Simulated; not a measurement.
**Run report: V₂Ge, geometry relaxation (part 1 of 3)**

The run: geometry relaxation of V₂Ge (P-3m1, 3 atoms in the cell). Method and program: DFT PBEsol, scalar-relativistic, plane waves, PAW, no spin polarisation.

The structure was made by swapping elements on the sites of another compound; it need not be a known phase. It belongs to a series of runs on one base structure; here: C -> Ge, Ta -> V on all its sites, cell and atoms relaxed. Figures and captions count atoms from 1; the log counts them from 0 in places.

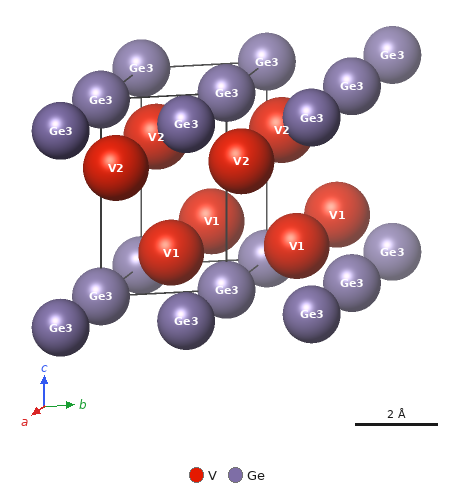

*The starting structure (spheres-only view of the cell of the calculation, repeated 2 × 2 × 1, seen slightly off an axis; atoms are numbered from 1 in the order of the input). An atom can appear more than once, as a periodic image.*

The input:
```yaml
crystal:
  lattice:
    - [3.1456314086, 0.0, 0.0]
    - [-1.5728157043, 2.7241967108, 0.0]
    - [0.0, 0.0, 5.0010988455]
  atoms:
    - { symbol: V, position: [0.3333333333, 0.6666666667, 0.2528761941] }
    - { symbol: V, position: [0.6666666667, 0.3333333333, 0.7471238059] }
    - { symbol: Ge, position: [0.0, 0.0, 0.0] }
basis:
  ecutwfc: 420
kpoints:
  mp_grid: { grid: [6, 6, 4] }
hamiltonian:
  xc: pbesol
scf:
  occupations: { method: gaussian, width: 0.1 }
output:
  forces: true
  stress: true
  eigenvalues: true
relax:
  adjacent_minimum: "off"
  f_tol: 0.05
  max_steps: 60
  cell: { stress_tol: 0.5 }
```

Run as:
```bash
dft run input.yaml --threads 1 --pin off --max-ram 2560MiB --backend cpu --events-out ev --progress --plain --runs-dir out
```

What the program printed:
```
Engine: dft, aarch64-unknown-linux-gnu
Pseudopotentials: kind: paw
Pseudopotential: V, paw, valence charge 13, recommended cutoff 420 eV (normal), V.paw
Pseudopotential: Ge, paw, valence charge 14, recommended cutoff 420 eV (normal), Ge.paw
Functional definition: PBEsol
  exchange = pbesol_x
  correlation = pbesol_c
Crystal: 3 atoms, lattice volume = 42.856 Å³
Basis set: ecut = 420 eV, 833 PW (Γ), exchange–correlation on 48×48×72 points (8 copies of the dense FFT grid, shifted against one another)
Bands: 24, of which v1, the nominal top of the filled ones, is band 20 counted from 1 (19 counted from 0)
Symmetry: 12 space group operations
Space group: P-3m1 (ITA 164), of the structure as read, at distance tolerance 3.5e-5 Å
k-points: 24 of 144
Non-local potential: V, projectors of the file, l = 0: 3, l = 1: 2, l = 2: 3, l = 3: 1
Non-local potential: Ge, projectors of the file, l = 0: 2, l = 1: 2, l = 2: 3, l = 3: 1
PAW form: soft (Blöchl's): semilocal exchange-correlation on the pseudo side does not see the compensation charge
PAW frozen core: V, regenerated for the run's functional, and the local potential with it (the file was generated under x = pbe(κ = 0.804, μ = 0.2195149727645171), c = pbe(β = 0.06672455060314922))
PAW frozen core: Ge, regenerated for the run's functional, and the local potential with it (the file was generated under x = pbe(κ = 0.804, μ = 0.2195149727645171), c = pbe(β = 0.06672455060314922))
PAW one-centre angular grid: V, 590 points (default); XC on 64 Gauss nodes
PAW one-centre angular grid: Ge, 590 points (default); XC on 64 Gauss nodes
Initial density: superposition of atomic densities (neutral atoms: chi_scale 0, normalization atom), corrected by the library's trained network
Initial wavefunctions: pseudopotential atomic-orbital guess
Functional: x = pbesol(κ = 0.804, μ = 0.12345679012345678), c = pbesol(β = 0.046)
SCF iter   1: F=—  HF=-10021.414232 eV  |F-HF|=—  |Δ(HF+E_count)|=         —  Δρ=1.27e-2  dr2=5.59e-2  ethr=1.77e-3  ⟨swp⟩=4.6  Hψ=2086  notcnv=0
preconditioner: auto → Kerker (q_TF=auto, 2.697 Å⁻¹)  [metal: Δε(μ)=0.027 eV  Ē_g=13.085 eV  σ=0.100 eV  W_gap=0.15  n_scr=22 (ndim 8)  ℏωp=27.8 eV  f_vac=0.000  D(μ)=2.54/eV (n_scr^D=22)]
SCF iter   2: F=—  HF=-10021.402274 eV  |F-HF|=—  |Δ(HF+E_count)|=   1.20e-2  Δρ=2.87e-3  dr2=2.25e-3  ethr=1.40e-4  ⟨swp⟩=2.1  Hψ=984  notcnv=0
SCF iter   3: F=—  HF=-10021.401997 eV  |F-HF|=—  |Δ(HF+E_count)|=   2.77e-4  Δρ=1.39e-3  dr2=5.88e-4  ethr=5.64e-6  ⟨swp⟩=2.2  Hψ=694  notcnv=0
SCF iter   4: F=—  HF=-10021.401986 eV  |F-HF|=—  |Δ(HF+E_count)|=   1.07e-5  Δρ=3.78e-4  dr2=7.56e-5  ethr=1.47e-6  ⟨swp⟩=2.0  Hψ=747  notcnv=0
SCF iter   5: F=—  HF=-10021.401965 eV  |F-HF|=—  |Δ(HF+E_count)|=   2.09e-5  Δρ=1.20e-4  dr2=6.51e-6  ethr=1.89e-7  ⟨swp⟩=2.0  Hψ=862  notcnv=0
SCF iter   6: F=—  HF=-10021.401960 eV  |F-HF|=—  |Δ(HF+E_count)|=   5.46e-6  Δρ=5.32e-5  dr2=1.01e-6  ethr=1.63e-8  ⟨swp⟩=2.0  Hψ=864  notcnv=0
SCF iter   7: F=—  HF=-10021.401960 eV  |F-HF|=—  |Δ(HF+E_count)|=   1.21e-7  Δρ=2.16e-5  dr2=2.06e-7  ethr=2.52e-9  ⟨swp⟩=2.0  Hψ=866  notcnv=0
SCF iter   8: F=-10021.401960 eV  HF=-10021.401960 eV  |F-HF|=4.49e-9  |Δ(HF+E_count)|=   3.80e-8  Δρ=5.03e-6  dr2=1.11e-8  ethr=2.50e-10  ⟨swp⟩=4.0  Hψ=1810  notcnv=0
the search or the solves at the SCF's close seem to have found levels that the self-consistency loop had missed (the run counts 1). By its estimate they hold under 1e-12 electrons; where the run keeps them, the occupations were computed again with them
SCF 1 converged in 8 iterations: F = -10021.401960 eV  dr2 = 1.11e-8
  greatest PAW one-centre occupation: 1.000 electrons in one spin orbital (limit 2), on the V atom at site 1 (counted from 0), in its partial waves of l = 0
relax step   1: F+E_penalty+E_count = -10021.40195982 eV  Δ(F+E_penalty+E_count) = +0.000e0 eV  max|allowed force component| = 5.350e0 eV/Å  Δτ_max = 0.0000 Å  P = +30.153 GPa  Ω = 42.856 Å³  (8 SCF iters, dr2 threshold 1.00e-7 eV, accepted)
Crystal: 3 atoms, lattice volume = 42.695 Å³
Basis set: ecut = 420 eV, 845 PW (Γ), exchange–correlation on 48×48×72 points (8 copies of the dense FFT grid, shifted against one another)
Initial density: handed on by an earlier stage of this run
Initial wavefunctions: those handed on with the density
SCF iter   1: F=—  HF=-10023.309558 eV  |F-HF|=—  |Δ(HF+E_count)|=         —  Δρ=3.84e-2  dr2=1.64e0  ethr=3.10e-3  ⟨swp⟩=6.2  Hψ=2571  notcnv=0
preconditioner: auto → Kerker (q_TF=auto, 2.699 Å⁻¹)  [metal: Δε(μ)=0.042 eV  Ē_g=12.491 eV  σ=0.100 eV  W_gap=0.23  n_scr=22 (ndim 8)  ℏωp=27.8 eV  f_vac=0.000  D(μ)=2.46/eV (n_scr^D=22)]
SCF iter   2: F=—  HF=-10023.103552 eV  |F-HF|=—  |Δ(HF+E_count)|=   2.06e-1  Δρ=2.18e-2  dr2=6.39e-1  ethr=3.10e-3  ⟨swp⟩=2.0  Hψ=859  notcnv=0
SCF iter   3: F=—  HF=-10022.966649 eV  |F-HF|=—  |Δ(HF+E_count)|=   1.37e-1  Δρ=7.40e-3  dr2=5.22e-2  ethr=1.60e-3  ⟨swp⟩=2.0  Hψ=825  notcnv=0
SCF iter   4: F=—  HF=-10022.951187 eV  |F-HF|=—  |Δ(HF+E_count)|=   1.55e-2  Δρ=2.72e-3  dr2=2.66e-3  ethr=1.30e-4  ⟨swp⟩=2.0  Hψ=1112  notcnv=0
SCF iter   5: F=—  HF=-10022.950683 eV  |F-HF|=—  |Δ(HF+E_count)|=   5.05e-4  Δρ=8.06e-4  dr2=2.97e-4  ethr=6.64e-6  ⟨swp⟩=2.0  Hψ=860  notcnv=0
SCF iter   6: F=—  HF=-10022.950590 eV  |F-HF|=—  |Δ(HF+E_count)|=   9.31e-5  Δρ=4.07e-4  dr2=6.50e-5  ethr=7.42e-7  ⟨swp⟩=2.0  Hψ=867  notcnv=0
SCF iter   7: F=—  HF=-10022.950574 eV  |F-HF|=—  |Δ(HF+E_count)|=   1.53e-5  Δρ=9.01e-5  dr2=3.97e-6  ethr=1.62e-7  ⟨swp⟩=2.1  Hψ=883  notcnv=0
SCF iter   8: F=—  HF=-10022.950573 eV  |F-HF|=—  |Δ(HF+E_count)|=   1.19e-6  Δρ=3.54e-5  dr2=5.14e-7  ethr=9.93e-9  ⟨swp⟩=3.0  Hψ=1104  notcnv=0
SCF iter   9: F=-10022.950573 eV  HF=-10022.950573 eV  |F-HF|=8.57e-9  |Δ(HF+E_count)|=   6.70e-8  Δρ=7.19e-6  dr2=2.04e-8  ethr=7.50e-10  ⟨swp⟩=5.0  Hψ=2203  notcnv=0
SCF 2 converged in 9 iterations: F = -10022.950573 eV  dr2 = 2.04e-8
relax step   2: F+E_penalty+E_count = -10022.95057321 eV  Δ(F+E_penalty+E_count) = -1.549e0 eV  max|allowed force component| = 2.794e0 eV/Å  Δτ_max = 0.1944 Å  P = +11.966 GPa  Ω = 42.695 Å³  energy of the carried Pulay correction = +6.519e-5 eV  (9 SCF iters, dr2 threshold 3.00e-7 eV, accepted)
Crystal: 3 atoms, lattice volume = 41.525 Å³
Basis set: ecut = 420 eV, 809 PW (Γ), exchange–correlation on 48×48×72 points (8 copies of the dense FFT grid, shifted against one another)
SCF iter   1: F=—  HF=-10024.136297 eV  |F-HF|=—  |Δ(HF+E_count)|=         —  Δρ=5.10e-2  dr2=2.99e0  ethr=3.10e-3  ⟨swp⟩=6.3  Hψ=2482  notcnv=0
preconditioner: auto → Kerker (q_TF=auto, 2.711 Å⁻¹)  [metal: Δε(μ)=0.077 eV  Ē_g=12.583 eV  σ=0.100 eV  W_gap=0.37  n_scr=22 (ndim 8)  ℏωp=28.2 eV  f_vac=0.000  D(μ)=1.06/eV (n_scr^D=2)]
SCF iter   2: F=—  HF=-10023.796003 eV  |F-HF|=—  |Δ(HF+E_count)|=   3.40e-1  Δρ=2.62e-2  dr2=1.01e0  ethr=3.10e-3  ⟨swp⟩=2.0  Hψ=857  notcnv=0  defer=2
SCF iter   3: F=—  HF=-10023.605506 eV  |F-HF|=—  |Δ(HF+E_count)|=   1.90e-1  Δρ=7.68e-3  dr2=8.09e-2  ethr=2.52e-3  ⟨swp⟩=2.0  Hψ=816  notcnv=0  defer=2
SCF iter   4: F=—  HF=-10023.588169 eV  |F-HF|=—  |Δ(HF+E_count)|=   1.73e-2  Δρ=3.03e-3  dr2=3.08e-3  ethr=2.02e-4  ⟨swp⟩=2.0  Hψ=1052  notcnv=0  defer=1
SCF iter   5: F=—  HF=-10023.587471 eV  |F-HF|=—  |Δ(HF+E_count)|=   6.99e-4  Δρ=1.04e-3  dr2=4.68e-4  ethr=7.69e-6  ⟨swp⟩=2.0  Hψ=843  notcnv=0  defer=1
SCF iter   6: F=—  HF=-10023.587244 eV  |F-HF|=—  |Δ(HF+E_count)|=   2.27e-4  Δρ=4.56e-4  dr2=8.94e-5  ethr=1.17e-6  ⟨swp⟩=2.0  Hψ=864  notcnv=0  defer=1
SCF iter   7: F=—  HF=-10023.587229 eV  |F-HF|=—  |Δ(HF+E_count)|=   1.49e-5  Δρ=1.02e-4  dr2=4.81e-6  ethr=2.23e-7  ⟨swp⟩=2.0  Hψ=754  notcnv=0  defer=1
SCF iter   8: F=—  HF=-10023.587227 eV  |F-HF|=—  |Δ(HF+E_count)|=   1.34e-6  Δρ=3.34e-5  dr2=4.76e-7  ethr=1.20e-8  ⟨swp⟩=2.6  Hψ=1010  notcnv=0  defer=1
SCF iter   9: F=-10023.587227 eV  HF=-10023.587227 eV  |F-HF|=8.74e-9  |Δ(HF+E_count)|=   3.37e-8  Δρ=7.24e-6  dr2=1.62e-8  ethr=7.50e-10  ⟨swp⟩=5.2  Hψ=2202  notcnv=0
SCF 3 converged in 9 iterations: F = -10023.587227 eV  dr2 = 1.62e-8
relax step   3: F+E_penalty+E_count = -10023.58722736 eV  Δ(F+E_penalty+E_count) = -6.367e-1 eV  max|allowed force component| = 1.152e-1 eV/Å  Δτ_max = 0.1947 Å  P = +8.315 GPa  Ω = 41.525 Å³  energy of the carried Pulay correction = +5.470e-4 eV  (9 SCF iters, dr2 threshold 3.00e-7 eV, accepted)
Crystal: 3 atoms, lattice volume = 43.159 Å³
iter 1 solved again at ethr=2.57e-5 eV; its pass at ethr=3.10e-3 eV (dr2=1.03e-2 eV) is discarded
SCF iter   1: F=—  HF=-10023.748985 eV  |F-HF|=—  |Δ(HF+E_count)|=         —  Δρ=5.89e-3  dr2=1.03e-2  ethr=2.57e-5  ⟨swp⟩=1.1  Hψ=3058  notcnv=0
preconditioner: auto → Kerker (q_TF=auto, 2.694 Å⁻¹)  [metal: Δε(μ)=0.053 eV  Ē_g=13.195 eV  σ=0.100 eV  W_gap=0.29  n_scr=22 (ndim 8)  ℏωp=27.7 eV  f_vac=0.000  D(μ)=1.78/eV (n_scr^D=22)]
SCF iter   2: F=—  HF=-10023.748504 eV  |F-HF|=—  |Δ(HF+E_count)|=   4.81e-4  Δρ=3.38e-3  dr2=4.26e-3  ethr=2.57e-5  ⟨swp⟩=1.0  Hψ=576  notcnv=0
SCF iter   3: F=—  HF=-10023.747982 eV  |F-HF|=—  |Δ(HF+E_count)|=   5.23e-4  Δρ=3.26e-4  dr2=7.26e-5  ethr=1.07e-5  ⟨swp⟩=2.0  Hψ=728  notcnv=0
SCF iter   4: F=—  HF=-10023.747999 eV  |F-HF|=—  |Δ(HF+E_count)|=   1.76e-5  Δρ=1.91e-4  dr2=1.75e-5  ethr=1.82e-7  ⟨swp⟩=2.0  Hψ=865  notcnv=0
SCF iter   5: F=—  HF=-10023.747995 eV  |F-HF|=—  |Δ(HF+E_count)|=   3.96e-6  Δρ=6.40e-5  dr2=2.11e-6  ethr=4.37e-8  ⟨swp⟩=2.0  Hψ=831  notcnv=0
SCF iter   6: F=-10023.747995 eV  HF=-10023.747995 eV  |F-HF|=9.37e-8  |Δ(HF+E_count)|=   3.50e-7  Δρ=1.80e-5  dr2=1.23e-7  ethr=7.50e-10  ⟨swp⟩=5.0  Hψ=2344  notcnv=0
SCF 4 converged in 6 iterations: F = -10023.747995 eV  dr2 = 1.23e-7
relax step   4: F+E_penalty+E_count = -10023.74799497 eV  Δ(F+E_penalty+E_count) = -1.608e-1 eV  max|allowed force component| = 1.477e-1 eV/Å  Δτ_max = 0.0186 Å  P = +0.448 GPa  Ω = 43.159 Å³  energy of the carried Pulay correction = -1.223e-4 eV  (6 SCF iters, dr2 threshold 3.00e-7 eV, accepted)
Crystal: 3 atoms, lattice volume = 42.903 Å³
Basis set: ecut = 420 eV, 835 PW (Γ), exchange–correlation on 48×48×72 points (8 copies of the dense FFT grid, shifted against one another)
iter 1 solved again at ethr=6.35e-4 eV; its pass at ethr=3.10e-3 eV (dr2=2.54e-1 eV) is discarded
SCF iter   1: F=—  HF=-10023.893001 eV  |F-HF|=—  |Δ(HF+E_count)|=         —  Δρ=1.39e-2  dr2=2.54e-1  ethr=6.35e-4  ⟨swp⟩=1.0  Hψ=3057  notcnv=0
preconditioner: auto → Kerker (q_TF=auto, 2.697 Å⁻¹)  [metal: Δε(μ)=0.022 eV  Ē_g=13.036 eV  σ=0.100 eV  W_gap=0.12  n_scr=22 (ndim 8)  ℏωp=27.8 eV  f_vac=0.000  D(μ)=3.63/eV (n_scr^D=36)]
SCF iter   2: F=—  HF=-10023.870971 eV  |F-HF|=—  |Δ(HF+E_count)|=   2.20e-2  Δρ=7.66e-3  dr2=9.37e-2  ethr=6.35e-4  ⟨swp⟩=1.6  Hψ=598  notcnv=0
SCF iter   3: F=—  HF=-10023.856602 eV  |F-HF|=—  |Δ(HF+E_count)|=   1.44e-2  Δρ=1.44e-3  dr2=2.49e-3  ethr=2.34e-4  ⟨swp⟩=2.0  Hψ=807  notcnv=0
SCF iter   4: F=—  HF=-10023.856090 eV  |F-HF|=—  |Δ(HF+E_count)|=   5.12e-4  Δρ=5.92e-4  dr2=1.14e-4  ethr=6.22e-6  ⟨swp⟩=2.0  Hψ=881  notcnv=0
SCF iter   5: F=—  HF=-10023.856007 eV  |F-HF|=—  |Δ(HF+E_count)|=   8.25e-5  Δρ=2.69e-4  dr2=2.52e-5  ethr=2.84e-7  ⟨swp⟩=2.0  Hψ=780  notcnv=0
SCF iter   6: F=—  HF=-10023.856001 eV  |F-HF|=—  |Δ(HF+E_count)|=   6.51e-6  Δρ=8.12e-5  dr2=3.17e-6  ethr=6.29e-8  ⟨swp⟩=2.0  Hψ=867  notcnv=0
SCF iter   7: F=-10023.856000 eV  HF=-10023.856000 eV  |F-HF|=4.46e-8  |Δ(HF+E_count)|=   4.67e-7  Δρ=1.51e-5  dr2=1.05e-7  ethr=7.50e-10  ⟨swp⟩=3.1  Hψ=2226  notcnv=0
SCF 5 converged in 7 iterations: F = -10023.856000 eV  dr2 = 1.05e-7
relax step   5: F+E_penalty+E_count = -10023.85600006 eV  Δ(F+E_penalty+E_count) = -1.080e-1 eV  max|allowed force component| = 6.210e-1 eV/Å  Δτ_max = 0.0482 Å  P = +0.474 GPa  Ω = 42.903 Å³  energy of the carried Pulay correction = -1.899e-5 eV  (7 SCF iters, dr2 threshold 3.00e-7 eV, accepted)
Crystal: 3 atoms, lattice volume = 42.952 Å³
iter 1 solved again at ethr=2.09e-4 eV; its pass at ethr=3.10e-3 eV (dr2=8.37e-2 eV) is discarded
```

The PBEsol cell relaxation behind this (3 atoms in its input) took 17 s (wall time) on one thread of Arm Neoverse V2, with a peak memory of 0.33 GiB. The host was shared, so the time is rough. The program was a development build.
